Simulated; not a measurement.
# Charge state +2 of V_Si in Si (Fd-3m), part 2 of 2

Aim: the structure, spin and electronic states of V_Si in Si (Fd-3m) with charge +2. The model is a cell of 54 host atoms with 1 Si taken out.

Plane-wave PAW DFT, PBEsol; relaxation and single points of a defect supercell at fixed charge in a uniform background.

So far: Set-up; Geometry, PBEsol.

## 3. Single point on the relaxed structure

Level of this step: plane-wave PAW DFT, PBEsol; single point of a charged defect supercell on the structure relaxed with PBEsol.

Defect states can disperse in a cell of this size, so the energy is taken again at a 2×2×2 shifted mesh, on the relaxed structure. This run also reports how far each state near the gap is spread.

The sampling is now a 2×2×2 shifted mesh.

qp2.point/input.yaml

```yaml
crystal:
  checkpoint: "../qp2.relax.run"
  host: checkpoint
total_charge: 2
basis:
  ecutwfc: 420
  xc_grid: 2
hamiltonian:
  xc: pbesol
kpoints:
  mp_grid: { grid: [2, 2, 2], shift: [0.5, 0.5, 0.5] }
scf:
  occupations: { method: fermi_dirac, width: 0.01 }
  max_iter: 60
output:
  forces: true
  eigenvalues: true
  charged_corrections:
    epsilon: 13.29
    static_epsilon: 13.29
    defect_position: [0.5, 0.5, 0.5]
  eigenstates: { localisation: true }
  populations: true
  band_densities: [{ bands: [v1, v1] }, { bands: [c1, c1] }]
  write_density: true
  write_potential: true
  volumetric_format: npy
checkpoint:
  read: "../qp2.relax.run"
  write: "../qp2.point.run"
  compress: false
  write_wavefunctions: false
  write_every: 100000
```

Launch:

```sh
> dft run input.yaml --threads 4 --pin off --max-ram 6594MiB --backend cpu --events-out ev --progress --plain --runs-dir out
```

Numbers of over 12 decimals in the logs are rounded to 6 here.

The program printed:

```text
[...]
crystal.checkpoint: the structure is that of <dir>, a `relax` run, at its step 5: its result, under pbesol at a charge of 2 e; 53 atoms read, 0 with a starting moment; crystal.structure_sha256 for this input is
[...]
Crystal: 53 atoms, lattice volume = 1082.920 Å³
Basis set: ecut = 420 eV, 21187 PW (Γ), exchange–correlation on 160×160×160 points (8 copies of the dense FFT grid, shifted against one another)
Bands: 158, of which v1, the nominal top of the filled ones, is band 105 counted from 1 (104 counted from 0)
Symmetry: 1 space group operations
[...]
k-points: 4 of 8 (time reversal used)
[...]
SCF iter   8: F=-32947.290040 eV  HF=-32947.290040 eV  |F-HF|=3.39e-8  |Δ(HF+E_count)|=   4.98e-8  Δρ=1.13e-6  dr2=5.98e-8  ethr=4.76e-11  ⟨swp⟩=13.5  Hψ=4331  notcnv=0
SCF 1 converged in 8 iterations: F = -32947.290040 eV  dr2 = 5.98e-8
[...]
SCF converged after 8 iterations
Free energy (F): -32947.290040 eV
[...]
Internal energy: -32947.290038 eV  (E = F + TS)
E sigma→0 (E₀):  -32947.290039 eV
Entropy (-TS):   -0.000002 eV (-0.000 meV/atom)
Fermi energy:    5.735499 eV
[...]
--- Forces (eV/Å), atoms counted from 1 ---
  atom   1  Si     0.01647314     0.01314804     0.01756370
  atom   2  Si     0.00179138     0.00766943     0.00290236
  [... 6 atoms left out ...]
  atom   9  Si    -0.05094347     0.09000781     0.08735356
  atom  10  Si    -0.12640529    -0.03090600    -0.03264432
  [... 10 atoms left out ...]
  atom  21  Si     0.09125732    -0.04725086     0.08992488
  atom  22  Si    -0.02926031    -0.13301611    -0.02998586
  [... 2 atoms left out ...]
  atom  25  Si     0.09566900     0.08580562    -0.05223370
  atom  26  Si    -0.03665396    -0.03421534    -0.12726146
  atom  27  Si    -0.13286603    -0.13681388    -0.11702699
  [... 3 atoms left out ...]
  atom  31  Si     0.04994632    -0.06927520     0.05923381
  [... 7 atoms left out ...]
  atom  39  Si    -0.06344356     0.04928564     0.05182224
  [... 3 atoms left out ...]
  atom  43  Si    -0.07023441     0.05906489     0.05572658
  [... 10 atoms left out ...]
  max |Σ_I F_I| component: 2.01e-5 eV/Å
--- Charged-cell corrections in eV (Makov–Payne, q = +2.000 e, ε = 13.290) ---
[...]
E_corr1          = +0.609487  (monopole, q²α_M/2εL)
[...]
--- Band table (eV) ---
[...]
[... further k-points left out ...]
--- Löwdin populations: 53 sites ---
  site symbol       q [e]
     0     Si      3.9400
     1     Si      3.9336
  [... 6 atoms left out ...]
     8     Si      3.8585
     9     Si      3.9318
  [... 10 atoms left out ...]
    20     Si      3.8587
    21     Si      3.9319
  [... 2 atoms left out ...]
    24     Si      3.8583
    25     Si      3.9318
    26     Si      3.8791
  [... 3 atoms left out ...]
    30     Si      3.9330
  [... 7 atoms left out ...]
    38     Si      3.9329
  [... 3 atoms left out ...]
    42     Si      3.9330
  [... 10 atoms left out ...]
  spilling = 0.009246 (of n_electrons = 210.000000)
--- Band densities, each state counted as filled ---
  window                                       electrons  max residual (eV)  cut levels
  bands: [v1, v1]                               2.000000             3.5e-9           1
  bands: [c1, c1]                               2.000000             2.6e-4           0
```

Wall time 44 s (4 threads of Arm Neoverse V2, shared host); peak memory 3.4 GiB; 2.9 min of CPU time.

Under PBEsol at a 2×2×2 shifted mesh the largest force component on this structure is 0.14 eV/Å, so it isn't at rest in these settings.

From eigenstates.tsv, first k-point; energies on the run's zero. The participation number counts the atoms that a state is spread over, of 53; bands count from 0.

```tsv
spin	band	energy (eV)	occupation	participation	largest share on	share
both	99	4.968	2.00	43.5	Si1	0.04
both	100	4.969	2.00	46.1	Si12	0.03
both	101	5.107	2.00	46.1	Si7	0.04
both	102	5.107	2.00	46.1	Si3	0.04
both	103	5.615	2.00	43.5	Si1	0.04
both	104	5.615	2.00	43.5	Si1	0.04
both	105	6.310	0.00	7.6	Si27	0.34
both	106	6.659	0.00	19.2	Si21	0.18
both	107	6.660	0.00	19.2	Si25	0.16
both	108	6.891	0.00	50.3	Si27	0.03
both	109	6.949	0.00	37.3	Si21	0.07
```

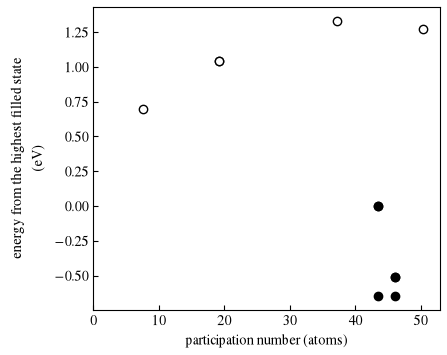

States next to the filling edge at the first k-point: energy against spread. Filled marks are occupied, open marks empty.

Under PBEsol at the first k-point of a 2×2×2 shifted mesh, the highest filled state is spread over 44 of 53 atoms, and the lowest empty one, 0.69 eV above it, is spread over 8 of 53 atoms.

Valence electrons by atom (Löwdin), nearest atoms first, with the excess over far atoms of the same element, which can also hold differences between inequivalent host sites (the log counts sites from 0):

```tsv
atom	distance from the centre (Å)	electrons	excess
Si21	2.59	3.859	-0.071
Si25	2.59	3.858	-0.071
Si9	2.59	3.859	-0.071
Si27	2.59	3.879	-0.050
Si39	3.85	3.933	0.003
Si26	3.85	3.932	0.002
Si22	3.85	3.932	0.002
Si43	3.85	3.933	0.003
```

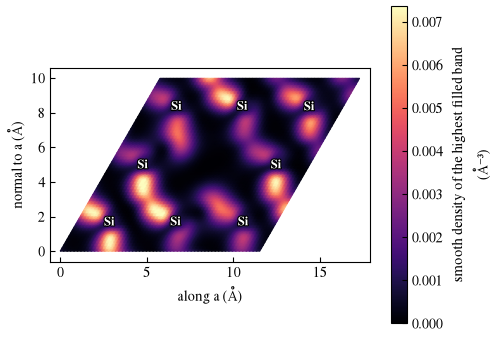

Smooth density of the highest filled band in the ac plane at fractional y = 0.500, through the centre, with atoms of Si within 0.45 Å of it.

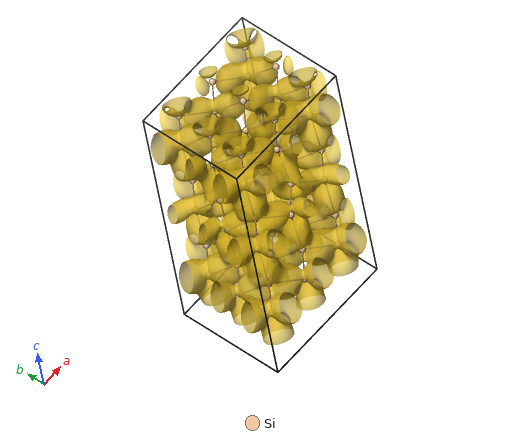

Surface of smooth density of the highest filled band = 0.0025 Å⁻³, which holds about 70 % of the integral of its size.

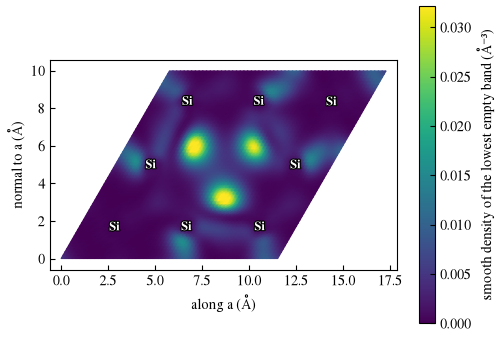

Smooth density of the lowest empty band in the ac plane at fractional y = 0.500, through the centre, with atoms of Si within 0.45 Å of it.

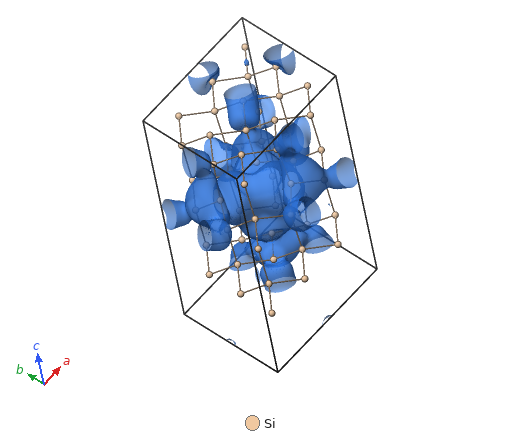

Surface of smooth density of the lowest empty band = 0.0034 Å⁻³, which holds about 70 % of the integral of its size.

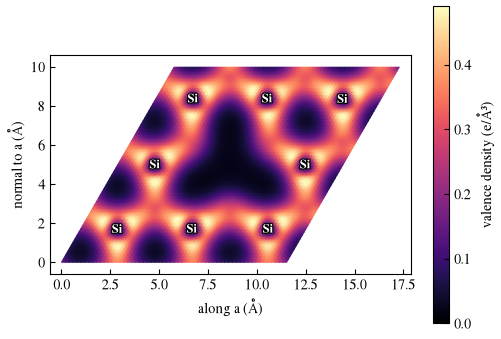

Valence density in the ac plane at fractional y = 0.500, through the centre, with atoms of Si within 0.45 Å of it. It is the smooth field of the valence electrons, not physical close to the nuclei.

From the caveats of place-levels on the PBEsol run of this state at a 2×2×2 shifted mesh, each cut to its opening words:

- charge +2: how wide its charge is, is not read beside other atoms or cores, and a band state would take no correction
- charge +2: a band-filling correction moves a carrier to the host's band edge, which changes its energy by -0.026 eV
- charge +2: its alignment with the host at atomic sites is doubtful: the mean over the far sites moves by -0.1730 eV from their farther parts to their nearer, more than [...]

## 4. Summary of results

```json
{"charge": "+2", "total moment": "none, the run has no spin polarisation", "energy gained in the first finished relaxation of this state as set up": "1.38 eV, from the randomly displaced start", "largest displacement from the ideal sites": "0.24 Å", "atoms nearest to the centre": "Si 2.59, Si 2.59, Si 2.59, Si 2.59, Si 3.85, Si 3.85, Si 3.85, Si 3.85, Si 3.85, Si 3.85, Si 3.85, Si 3.85, Si 3.85, Si 3.85 Å", "highest filled state at the first k-point": "spread over 44 of 53 atoms", "lowest empty state at the first k-point": "0.69 eV above it, spread over 8 of 53 atoms"}
```

At charge +2 the cell relaxes by 1.38 eV from its start (a figure that depends in part on that start) in its first finished relaxation; after the last one (PBEsol) atoms stand up to 0.24 Å from the ideal sites; at the first k-point the highest filled state is spread over 44 of 53 atoms and the lowest empty one lies 0.69 eV above it. place-levels (PBEsol) holds charge +2 at 0 μB (lowest) and 2 μB (0.59 eV over the lowest), and puts (+2/+1) at 0.00 eV (with band filling) above the valence top, with a gap of 0.46 eV. The energy fell by 1.376 eV from the randomly displaced start; against the sites as typed, Si27 ends farthest off, by 0.24 Å, once the mean shift is taken out. Under PBEsol at a 2×2×2 shifted mesh, the place-levels run that reads this state adds a band-filling term of -0.03 eV, which it does where it finds carriers beyond a band edge of the host. Keep in mind: PBEsol makes the gap too small and tends to spread out bound carriers; force components of up to 0.14 eV/Å remain in a run at the final settings.

[Logs are printed without paths, hosts, clocks, repeated set-up lines and the standing remarks that a program may print on its own settings, such as how far it seeks lower states.]

[Hosts, paths, dates, database ids (printed as entryN), source tags and the programs' standing remarks are cut or masked in the printed files.]

[A defect's name tells the site on which it was built; relaxed atoms can leave that site.]

[For some hosts the program warned that the k-mesh of the response run may be too coarse for force constants and the static dielectric constant; such warnings are not shown here.]
